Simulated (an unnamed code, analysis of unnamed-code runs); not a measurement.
# Migration in SrAl2S4 (Cccm): V_S hop (3.4 Å), charge +2, part 5 of 5

Wanted: path and barrier of a jump of S in SrAl2S4 (Cccm) at charge +2. The case: V_S hop (3.4 Å), in a cell of 56 host atoms with 1 S taken out.

unnamed code; plane-wave PAW DFT, PBEsol; nudged elastic band between two relaxed defect structures at fixed charge in a uniform background.

So far, barrier forward (eV): step 4 (nudged elastic band, charge +2, PBEsol) 1.68; step 6 (barrier from single points, PBEsol, denser k-mesh) 1.67.

### Step 10. Single point at the top of the path, PBEsol

A single point at the top of the band gives the levels near the gap and the populations there.

This step: plane-wave PAW DFT, PBEsol; single point of a defect supercell on a structure of the PBEsol path.

qp2.top.probe/input.yaml

```yaml
crystal:
  lattice:
    - [0.0, 10.36681709, 10.41477452]
    - [5.91708563, 0.0, 10.41477452]
    - [5.91708563, 10.36681709, 0.0]
  atoms:
    - { symbol: Sr, position: [0.37693313, 0.87491591, 0.12896807] }
    - { symbol: Sr, position: [0.36320723, 0.88407338, 0.62642596] }
[... 1 atom line left out ...]
    - { symbol: Sr, position: [0.88945639, 0.3669603, 0.62384809] }
[... 1 atom line left out ...]
    - { symbol: Sr, position: [0.1120794, 0.63286693, 0.87766662] }
[... 5 atom lines left out ...]
    - { symbol: Al, position: [0.66851054, 0.32733513, 0.58801091] }
[... 1 atom line left out ...]
    - { symbol: Al, position: [0.34470337, 0.6503929, 0.9194702] }
[... 10 atom lines left out ...]
    - { symbol: S, position: [0.31860051, 0.67707922, 0.10860232] }
    - { symbol: S, position: [0.30622353, 0.6898429, 0.59218417] }
[... 1 atom line left out ...]
    - { symbol: S, position: [0.84764443, 0.148956, 0.58992431] }
[... 1 atom line left out ...]
    - { symbol: S, position: [0.15571877, 0.83971005, 0.92781269] }
    - { symbol: S, position: [0.7023255, 0.2943815, 0.39307687] }
    - { symbol: S, position: [0.66846872, 0.32785902, 0.90771235] }
[... 15 atom lines left out ...]
    - { symbol: S, position: [0.46642994, 0.52971494, 0.71533985] }
[... 6 atom lines left out ...]
    - { symbol: S, position: [0.91180061, 0.91948717, 0.83492025] }
total_charge: 2
basis:
  ecutwfc: 420
  xc_grid: 2
hamiltonian:
  xc: pbesol
kpoints:
  mp_grid: { grid: [1, 1, 1], shift: [0.25, 0.25, 0.25] }
scf:
  occupations: { method: fixed }
  max_iter: 120
output:
  forces: true
  eigenvalues: true
  eigenstates: { localisation: true }
  populations: true
  write_density: true
  write_potential: true
  volumetric_format: npy
  elf: true
checkpoint:
  write: "../qp2.top.probe.run"
  compress: false
  write_wavefunctions: false
  write_every: 100000
```

Started as:

```console
> dft run input.yaml --threads 4 --pin off --max-ram 7536MiB --backend cpu --events-out ev --progress --plain --runs-dir out
```

Numbers of over 12 decimals in the logs are rounded to 6 here.

Output:

```text
[...]
Crystal: 55 atoms, lattice volume = 1277.713 Å³
Basis set: ecut = 420 eV, 24919 PW (Γ), exchange–correlation on 200×162×160 points (8 copies of the dense FFT grid, shifted against one another)
Bands: 211, of which v1, the nominal top of the filled ones, is band 156 counted from 1 (155 counted from 0)
Symmetry: 1 space group operations
[...]
k-points: 1
[...]
SCF iter   1: F=—  HF=-63851.604786 eV  |F-HF|=—  |Δ(HF+E_count)|=         —  Δρ=3.89e-3  dr2=5.51e-1  ethr=1.77e-3  ⟨swp⟩=6.0  Hψ=792  notcnv=0  defer=53
[...]
SCF iter   9: F=-63851.400795 eV  HF=-63851.400795 eV  |F-HF|=7.85e-9  |Δ(HF+E_count)|=   3.68e-7  Δρ=9.43e-7  dr2=2.19e-8  ethr=3.21e-11  ⟨swp⟩=25.0  Hψ=2449  notcnv=0
SCF 1 converged in 9 iterations: F = -63851.400795 eV  dr2 = 2.19e-8
[...]
SCF converged after 9 iterations
Free energy (F): -63851.400795 eV
[...]
atom  26  S      0.00777076    -0.00456553     0.00007955
  [... 1 atom left out ...]
  atom  28  S      0.00297524    -0.00411799     0.00049998
  [... 1 atom left out ...]
  atom  30  S     -0.01814869    -0.00443193    -0.00059729
  atom  31  S     -0.00153132     0.00751705     0.00056154
  atom  32  S      0.00473627     0.00638098    -0.00012027
  [... 15 atoms left out ...]
  atom  48  S      0.00401708    -0.00587868     0.00103729
  [... 7 atoms left out ...]
  max |Σ_I F_I| component: 4.29e-5 eV/Å
--- Band table (eV) ---
[...]
--- Löwdin populations: 55 sites ---
  site symbol       q [e]
     0     Sr      8.3084
     1     Sr      8.2997
  [... 9 atoms left out ...]
    11     Al      2.4057
  [... 1 atom left out ...]
    13     Al      2.3899
  [... 10 atoms left out ...]
    24      S      6.4666
    25      S      6.5732
  [... 1 atom left out ...]
    27      S      6.4319
  [... 1 atom left out ...]
    29      S      6.4842
    30      S      6.5156
    31      S      6.5754
  [... 15 atoms left out ...]
    47      S      6.3584
  [... 7 atoms left out ...]
  spilling = 0.012379 (of n_electrons = 312.000000)
[key lines of the parts left out:]
Fermi energy:    4.299896 eV
```

Wall time 24 s (4 threads of Arm Neoverse V1, shared host); peak memory 1.8 GiB; 94 s of CPU time.

Read from the output:

```
free energy : -63851.4008 eV
```

States next to the filling edge at the first k-point, on the run's own zero (eigenstates.tsv). The participation number counts the atoms that a state is spread over, of 55; bands count from 0.

```
spin  band  energy (eV)  occupation  participation  largest share on  share
both   150        3.932        2.00           25.3               S27   0.09
both   151        3.946        2.00           32.4               S47   0.06
both   152        4.084        2.00           30.8               S29   0.06
both   153        4.243        2.00           28.1               S26   0.07
both   154        4.280        2.00           22.0               S26   0.13
both   155        4.300        2.00           20.1               S26   0.13
both   156        7.344        0.00            8.3              Al12   0.26
both   157        7.663        0.00           15.4              Al12   0.14
both   158        7.913        0.00           17.2              Al14   0.17
both   159        8.005        0.00           13.5              Al14   0.17
both   160        8.377        0.00           41.4              Al15   0.06
```

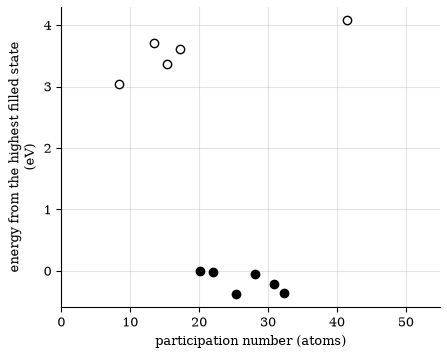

States next to the filling edge at the first k-point: energy against spread. Filled marks are occupied, open marks empty.

Under PBEsol at one point at (¼, ¼, ¼), the highest filled state is spread over 20 of 55 atoms, and the lowest empty one, 3.04 eV above it, is spread over 8 of 55 atoms.

Löwdin populations of the atoms near the centre, and their excess over far atoms of the same element, which can also hold differences between inequivalent host sites (the log counts sites from 0):

```
atom  distance from the centre (Å)  electrons  excess
 S48                          0.71      6.358  -0.197
Al14                          1.90      2.390  -0.054
Al12                          1.98      2.406  -0.039
 S32                          3.38      6.575   0.020
 S30                          3.52      6.484  -0.072
 S28                          3.60      6.432  -0.124
 S26                          3.65      6.573   0.017
 S25                          3.66      6.467  -0.089
```

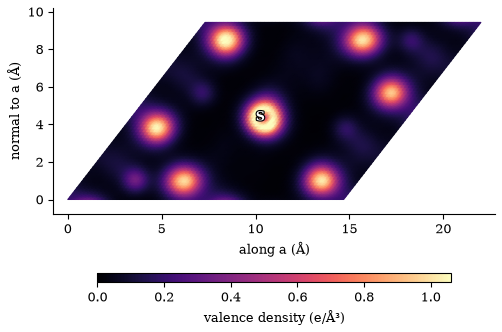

Valence density in the ac plane at fractional y = 0.501, through the centre, with atoms of S within 0.45 Å of it. It is the smooth field of the valence electrons, not physical close to the nuclei.

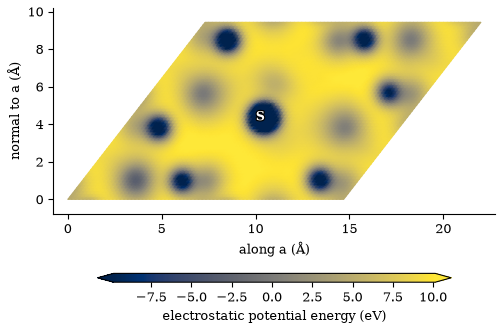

Electrostatic potential energy in the ac plane at fractional y = 0.501, through the centre, with atoms of S within 0.45 Å of it. With pseudopotentials it is smooth inside the atoms' cores, unlike the true potential.

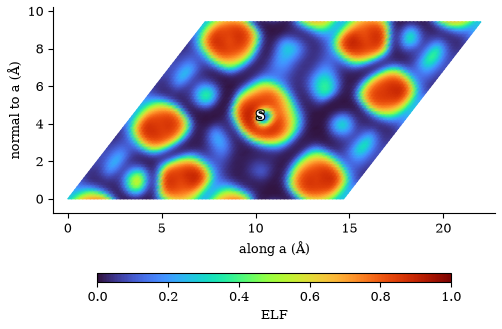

ELF in the ac plane at fractional y = 0.501, through the centre, with atoms of S within 0.45 Å of it. It is the smooth field of the valence electrons, not physical close to the nuclei.

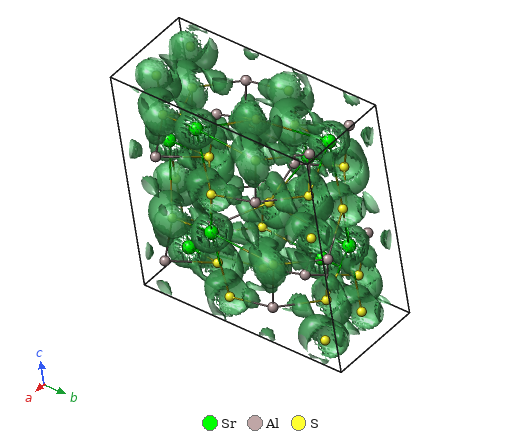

Surface of ELF = 0.85. Bonds to atoms that aren't drawn are left out.

The distance between the highest filled and the lowest empty level goes from 3.35 eV at the start to 3.04 eV at the top.

### Step 11. Summary of results

```yaml
barrier_forward: 1.68 eV
barrier_backward: 1.68 eV
end_less_start: 0.00 eV
hop_length: 4.03 Å
band_iterations_as_the_log_counts_them: 9
barrier_from_single_points_pbesol_denser_k_mesh: 1.67 eV
```

What this shows: The top of the band lies 1.68 eV above the start and 1.68 eV above the end, which are alike in energy and neighbours. With an assumed prefactor of 1e13 per second it gives one hop a second along this one path at about 650 K; whether such hops link up through the crystal wasn't checked. At the top S48 stands 2.10 Å from its nearest Al, 0.10 Å closer than at the start. The order of the top as a saddle was not checked for all atoms, so a bent path could be lower. No image-charge correction is applied; it largely cancels along a path if the charge stays localised alike. What this leaves open: one k-point off the zone centre stands for the whole zone.

[Logs are printed without paths, hosts, clocks, repeated set-up lines and the standing remarks that a program may print on its own settings, such as how far it seeks lower states.]

[Hosts, paths, dates, database ids (printed as entryN), source tags and the programs' standing remarks are cut or masked in the printed files.]
